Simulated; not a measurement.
Geometry relaxation of CaIrO₃ (part 1 of 3)

System: CaIrO₃ (Cmc2₁, 10 atoms in the cell).
Method: DFT PBE, scalar-relativistic, plane waves, PAW, spin-polarised.

The structure derives from an entry of the Crystallography Open Database.

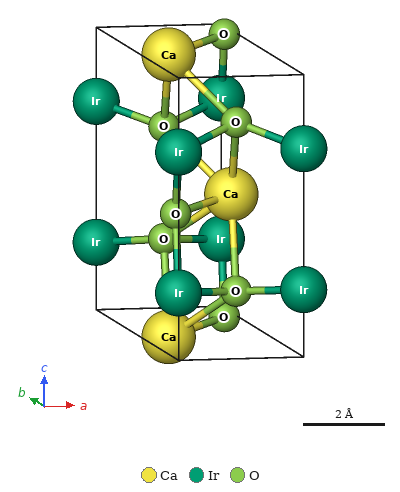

Figure 1. The starting structure (ball-and-stick view of the reduced cell, seen slightly off an axis). An atom can appear more than once, as a periodic image.

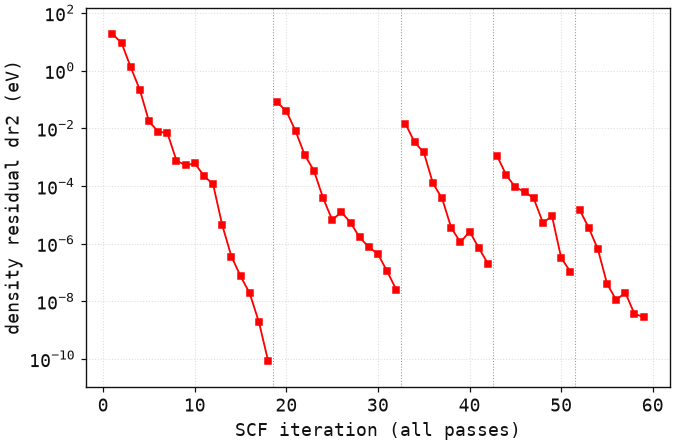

Figure 2. Convergence of the self-consistent field: density residual dr2 against the SCF iteration. The dotted lines part the SCF passes of the relaxation: geometry steps, rejected trials and re-solves on a re-selected basis. The 5 passes take 8 to 18 iterations each, 59 in all.

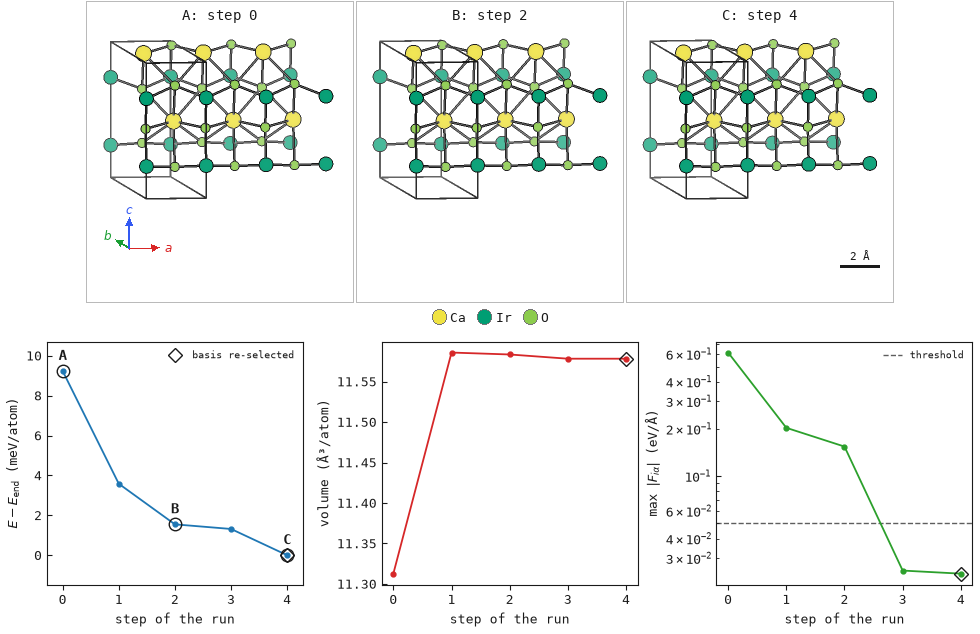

Figure 3. Frames of the relaxation (ball-and-stick view of the reduced cell, repeated 3 × 1 × 1, seen slightly off an axis) above the curves, on which the letters mark them (the first geometry is step 0 here and step 1 in the log).

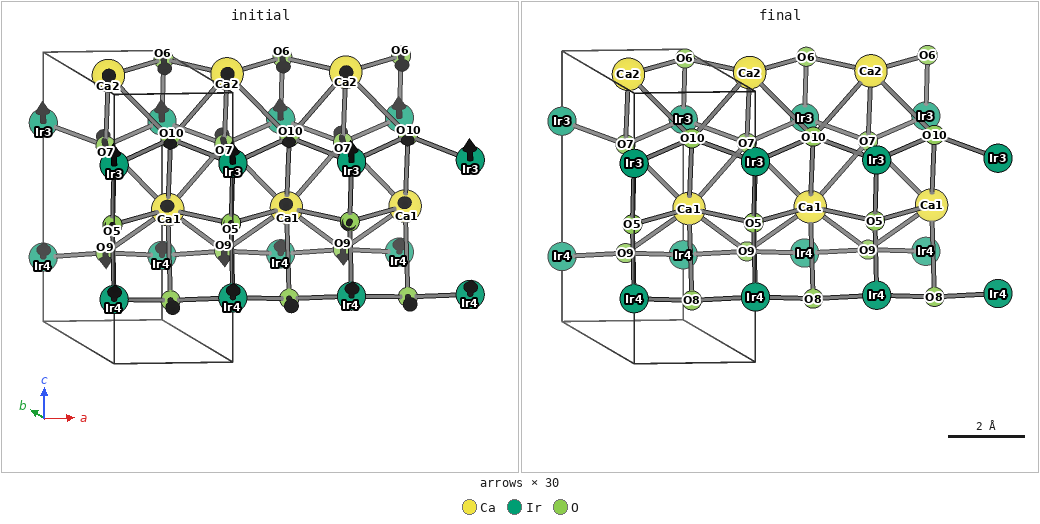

Figure 4. Before (left) and after (right) the relaxation, at one scale (ball-and-stick view of the reduced cell, repeated 3 × 1 × 1, seen slightly off an axis). The black arrows give the displacements (without the part carried along by the change of the cell), magnified 30 times. Over 3 geometry steps the energy falls by 7.9 meV per atom. Largest force component: 0.61 eV/Å at the start, 0.024 eV/Å at the end. The pressure goes from 4.78 to 0.06 GPa. The largest moves relative to the cell, 0.043 Å, are those of O7 and O8. Largest moves by element: O 0.043 Å, Ir 0.022 Å, Ca 0.017 Å. The drawn cell changes as follows: a 3.136 → 3.204 Å (+2.2 %), b 5.185 → 5.180 Å (−0.1 %), c 7.299 → 7.335 Å (+0.5 %), γ 107.6° → 108.0°; the volume changes by +2.3 %. Distances before and after: Ca1–O8 2.482 → 2.521 Å, Ca1–O7 2.456 → 2.492 Å, Ir3–O5 1.951 → 1.986 Å, Ca1–O9 2.472 → 2.492 Å. Among the angles that change: O8–Ir4–O8 100.0° → 102.4°, Ir4–O8–Ir4 100.0° → 102.4°, O8–Ir4–O9 79.7° → 77.6°. The space group (tolerance 0.01 Å) goes from Cmc2_1 (No. 36) to Cmcm (No. 63). A last SCF at the same geometry on a re-selected plane-wave basis shifts the energy by −1.3 meV per atom. (Atoms are counted from 1 in the order of the input.)

The input that produced these results follows, with the program's output.

Input
```yaml
crystal:
  lattice:
    - [1.56821, -4.94168, 0.0]
    - [1.56821, 4.94168, 0.0]
    - [0.0, 0.0, 7.29891]
  atoms:
    - { symbol: Ca, position: [0.74951, 0.25049, 0.49] }
    - { symbol: Ca, position: [0.25049, 0.74951, 0.99] }
    - { symbol: Ir, position: [0.99859, 0.00141, 0.7382], spin: 0.15 }
    - { symbol: Ir, position: [0.00141, 0.99859, 0.2382], spin: 0.15 }
    - { symbol: O, position: [0.07494, 0.92506, 0.4917] }
    - { symbol: O, position: [0.92506, 0.07494, 0.9917] }
    - { symbol: O, position: [0.37015, 0.62985, 0.691] }
    - { symbol: O, position: [0.62985, 0.37015, 0.191] }
    - { symbol: O, position: [0.37557, 0.62443, 0.2915] }
    - { symbol: O, position: [0.62443, 0.37557, 0.7915] }
basis:
  ecutwfc: 420
kpoints:
  mp_grid: { grid: [6, 6, 4] }
hamiltonian:
  xc: pbe
scf:
  occupations: { method: gaussian, width: 0.1 }
output:
  forces: true
  stress: true
  eigenvalues: true
  populations: true
magnetization:
  spin_polarized: true
relax:
  adjacent_minimum: "off"
  f_tol: 0.05
  max_steps: 80
  cell: { stress_tol: 0.5 }
```

Command:
```bash
dft run input.yaml --threads 2 --pin off --max-ram 5120MiB --backend cpu --events-out ev --progress --plain --runs-dir out
```

The program's output
```
Engine: dft, x86_64-unknown-linux-gnu
Pseudopotentials: kind: paw
Pseudopotential: Ca, paw, valence charge 10, recommended cutoff 420 eV (normal), Ca.paw
Pseudopotential: Ir, paw, valence charge 17, recommended cutoff 420 eV (normal), Ir.paw
Pseudopotential: O, paw, valence charge 6, recommended cutoff 420 eV (normal), O.paw
Functional definition: PBE
  parameter kappa = 0.804
  parameter beta = 0.06672455060314922
  exchange = pbe_x(kappa = kappa, mu = beta*pi^2/3)
  correlation = pbe_c(beta = beta)
Crystal: 10 atoms, lattice volume = 113.127 Å³
Basis set: ecut = 420 eV, 2193 PW (Γ), exchange–correlation on 72×72×100 points (8 copies of the dense FFT grid, shifted against one another)
Bands: 56, of which v1, the nominal top of the filled ones, is band 45 counted from 1 (44 counted from 0)
Symmetry: 4 space group operations
Space group: Cmc21 (ITA 36), of the structure as read, at distance tolerance 4.8e-5 Å
Magnetic group: BNS 36.172 (UNI 270), of the structure as read, at distance tolerance 4.8e-5 Å
k-points: 39 of 144 (time reversal used)
Non-local potential: Ca, projectors of the file, l = 0: 3, l = 1: 2, l = 2: 2
Non-local potential: Ir, projectors of the file, l = 0: 3, l = 1: 2, l = 2: 2, l = 3: 1
Non-local potential: O, projectors of the file, l = 0: 2, l = 1: 2, l = 2: 1
PAW form: soft (Blöchl's): semilocal exchange-correlation on the pseudo side does not see the compensation charge
PAW one-centre angular grid: Ca, 110 points (default); XC on 64 Gauss nodes
PAW one-centre angular grid: Ir, 590 points (default); XC on 64 Gauss nodes
PAW one-centre angular grid: O, 110 points (default); XC on 64 Gauss nodes
Initial density: superposition of atomic densities (chi_scale 0.1, normalization cell, long waves kept (reshape's long-wave potential 0.05 eV rms))
Starting moments: Σ|m| = 0.3 μB on 2 of 10 sites
Initial wavefunctions: pseudopotential atomic-orbital guess
Functional: x = pbe(κ = 0.804, μ = 0.2195149727645171), c = pbe(β = 0.06672455060314922)
SCF iter   1: F=—  HF=-30915.154968 eV  |F-HF|=—  |Δ(HF+E_count)|=         —  Δρ=5.19e-2 (↑5.19e-2 ↓5.06e-2)  dr2=1.90e1  dr2_m=3.70e-3  M=0.266 μB ∫|m|=0.277 μB  β_m=0.30  ethr=3.10e-3  ⟨swp⟩=10.9  Hψ=21313  notcnv=0
Mixer restart at iter 1: flushing history
preconditioner: auto → Kerker (q_TF=auto, 2.626 Å⁻¹)  [metal: Δε(μ)=0.019 eV  Ē_g=12.651 eV  σ=0.100 eV  W_gap=0.10  n_scr=30 (ndim 8)  ℏωp=29.2 eV  f_vac=0.000  D(μ)=5.72/eV (n_scr^D=58)]
spin=Collinear: Kerker preconditioning applied to the charge; magnetization (m = ρ↑ − ρ↓) channel mixes plain (no charge-response kernel on spin).
SCF iter   2: F=—  HF=-30913.114176 eV  |F-HF|=—  |Δ(HF+E_count)|=    2.04e0  Δρ=3.58e-2 (↑3.58e-2 ↓3.46e-2)  dr2=9.32e0  dr2_m=2.05e-3  M=0.253 μB ∫|m|=0.263 μB  β_m=0.58  ethr=3.10e-3  ⟨swp⟩=3.3  Hψ=8394  notcnv=0  defer=325
SCF iter   3: F=—  HF=-30911.110244 eV  |F-HF|=—  |Δ(HF+E_count)|=    2.00e0  Δρ=1.14e-2 (↑1.11e-2 ↓1.14e-2)  dr2=1.34e0  dr2_m=5.60e-4  M=0.241 μB ∫|m|=0.248 μB  β_m=0.61  ethr=3.10e-3  ⟨swp⟩=4.0  Hψ=11748  notcnv=0  defer=370
SCF iter   4: F=—  HF=-30910.861822 eV  |F-HF|=—  |Δ(HF+E_count)|=   2.48e-1  Δρ=5.27e-3 (↑5.27e-3 ↓5.15e-3)  dr2=2.18e-1  dr2_m=4.50e-4  M=0.248 μB ∫|m|=0.253 μB  β_m=0.81  ethr=1.48e-3  ⟨swp⟩=3.3  Hψ=7361  notcnv=0  defer=384
SCF iter   5: F=—  HF=-30910.836981 eV  |F-HF|=—  |Δ(HF+E_count)|=         —  Δρ=2.01e-3 (↑2.01e-3 ↓1.97e-3)  dr2=1.75e-2  dr2_m=1.25e-4  M=0.276 μB ∫|m|=0.281 μB  β_m=0.81  ethr=2.42e-4  ⟨swp⟩=2.2  Hψ=6573  notcnv=0  defer=384
Mixer restart at iter 5: flushing history
SCF iter   6: F=—  HF=-30910.838688 eV  |F-HF|=—  |Δ(HF+E_count)|=   1.71e-3  Δρ=1.58e-3 (↑1.58e-3 ↓1.31e-3)  dr2=7.66e-3  dr2_m=5.01e-4  M=0.324 μB ∫|m|=0.329 μB  β_m=0.90  ethr=1.94e-5  ⟨swp⟩=2.3  Hψ=6412  notcnv=0  defer=382
SCF iter   7: F=—  HF=-30910.839789 eV  |F-HF|=—  |Δ(HF+E_count)|=   1.10e-3  Δρ=1.16e-3 (↑1.08e-3 ↓1.16e-3)  dr2=6.99e-3  dr2_m=5.33e-5  M=0.332 μB ∫|m|=0.337 μB  β_m=0.86  ethr=8.51e-6  ⟨swp⟩=2.0  Hψ=6646  notcnv=0  defer=382
SCF iter   8: F=—  HF=-30910.839654 eV  |F-HF|=—  |Δ(HF+E_count)|=   1.35e-4  Δρ=6.67e-4 (↑6.67e-4 ↓6.62e-4)  dr2=7.64e-4  dr2_m=3.45e-4  M=0.399 μB ∫|m|=0.405 μB  β_m=0.93  ethr=7.77e-6  ⟨swp⟩=2.2  Hψ=5940  notcnv=0  defer=382
SCF iter   9: F=—  HF=-30910.839895 eV  |F-HF|=—  |Δ(HF+E_count)|=   2.41e-4  Δρ=6.16e-4 (↑6.16e-4 ↓5.51e-4)  dr2=5.22e-4  dr2_m=2.07e-4  M=0.466 μB ∫|m|=0.474 μB  β_m=0.96  ethr=8.49e-7  ⟨swp⟩=2.0  Hψ=6630  notcnv=0  defer=382
SCF iter  10: F=—  HF=-30910.840049 eV  |F-HF|=—  |Δ(HF+E_count)|=   1.54e-4  Δρ=6.06e-4 (↑6.06e-4 ↓5.95e-4)  dr2=6.12e-4  dr2_m=2.26e-4  M=0.521 μB ∫|m|=0.530 μB  β_m=0.98  ethr=5.80e-7  ⟨swp⟩=2.0  Hψ=6587  notcnv=0  defer=382
SCF iter  11: F=—  HF=-30910.840106 eV  |F-HF|=—  |Δ(HF+E_count)|=   5.68e-5  Δρ=4.09e-4 (↑3.41e-4 ↓4.09e-4)  dr2=2.26e-4  dr2_m=9.30e-5  M=0.572 μB ∫|m|=0.582 μB  β_m=0.99  ethr=5.80e-7  ⟨swp⟩=2.0  Hψ=6548  notcnv=0  defer=382
SCF iter  12: F=—  HF=-30910.840137 eV  |F-HF|=—  |Δ(HF+E_count)|=   3.12e-5  Δρ=2.05e-4 (↑2.05e-4 ↓1.89e-4)  dr2=1.14e-4  dr2_m=1.01e-5  M=0.627 μB ∫|m|=0.638 μB  β_m=0.85  ethr=2.51e-7  ⟨swp⟩=2.0  Hψ=7753  notcnv=0  defer=382
SCF iter  13: F=—  HF=-30910.840118 eV  |F-HF|=—  |Δ(HF+E_count)|=   1.86e-5  Δρ=3.85e-5 (↑3.85e-5 ↓3.68e-5)  dr2=4.34e-6  dr2_m=6.20e-7  M=0.648 μB ∫|m|=0.661 μB  β_m=0.93  ethr=1.27e-7  ⟨swp⟩=2.0  Hψ=6618  notcnv=0  defer=382
SCF iter  14: F=—  HF=-30910.840126 eV  |F-HF|=—  |Δ(HF+E_count)|=   7.42e-6  Δρ=1.31e-5 (↑1.31e-5 ↓1.23e-5)  dr2=3.59e-7  dr2_m=1.10e-7  M=0.638 μB ∫|m|=0.651 μB  β_m=0.96  ethr=4.83e-9  ⟨swp⟩=2.1  Hψ=7825  notcnv=0  defer=382
SCF iter  15: F=—  HF=-30910.840126 eV  |F-HF|=—  |Δ(HF+E_count)|=   2.14e-7  Δρ=3.61e-6 (↑3.31e-6 ↓3.61e-6)  dr2=7.41e-8  dr2_m=2.49e-9  M=0.641 μB ∫|m|=0.654 μB  β_m=0.98  ethr=3.99e-10  ⟨swp⟩=2.1  Hψ=7918  notcnv=0  defer=382
SCF iter  16: F=—  HF=-30910.840126 eV  |F-HF|=—  |Δ(HF+E_count)|=   1.76e-8  Δρ=2.49e-6 (↑2.49e-6 ↓2.32e-6)  dr2=1.88e-8  dr2_m=1.20e-9  M=0.641 μB ∫|m|=0.653 μB  β_m=0.99  ethr=8.24e-11  ⟨swp⟩=2.1  Hψ=6290  notcnv=0  defer=382
SCF iter  17: F=—  HF=-30910.840126 eV  |F-HF|=—  |Δ(HF+E_count)|=   2.26e-9  Δρ=9.72e-7 (↑9.72e-7 ↓8.33e-7)  dr2=1.90e-9  dr2_m=3.84e-10  M=0.641 μB ∫|m|=0.653 μB  β_m=0.97  ethr=2.09e-11  ⟨swp⟩=10.5  Hψ=18950  notcnv=0
SCF iter  18: F=-30910.840126 eV  HF=-30910.840126 eV  |F-HF|=1.46e-11  |Δ(HF+E_count)|=  6.11e-10  Δρ=2.24e-7 (↑2.24e-7 ↓1.38e-7)  dr2=8.69e-11  dr2_m=1.62e-11  M=0.641 μB ∫|m|=0.653 μB  ethr=2.12e-12  ⟨swp⟩=2.4  Hψ=8402  notcnv=0
SCF 1 converged in 18 iterations: F = -30910.840126 eV  dr2 = 8.69e-11
  greatest PAW one-centre occupation: 1.000 electrons in one spin orbital (limit 2), on the Ir atom at site 3 (counted from 0), in its partial waves of l = 0
relax step   1: F+E_penalty+E_count = -30910.84012604 eV  Δ(F+E_penalty+E_count) = +0.000e0 eV  max|allowed force component| = 6.140e-1 eV/Å  Δτ_max = 0.0000 Å  P = +4.784 GPa  Ω = 113.127 Å³  (18 SCF iters, dr2 threshold 1.00e-7 eV, accepted)
Crystal: 10 atoms, lattice volume = 115.859 Å³
Basis set: ecut = 420 eV, 2269 PW (Γ), exchange–correlation on 72×72×100 points (8 copies of the dense FFT grid, shifted against one another)
Initial density: handed on by an earlier stage of this run
Starting moments: Σ|m| = 0.3 μB on 2 of 10 sites; this step starts from the density that it was given
Initial wavefunctions: those handed on with the density
iter 1 solved again at ethr=8.82e-5 eV; its pass at ethr=3.10e-3 eV (dr2=7.94e-2 eV) is discarded
```

Timing: the PBE cell relaxation behind this (10 atoms in its input) took 2.1 min (wall time) on 2 threads of Intel Xeon at 2.8 GHz (Skylake/Cascade Lake), with a peak memory of 0.73 GiB. The host was shared, and the program was a development build.
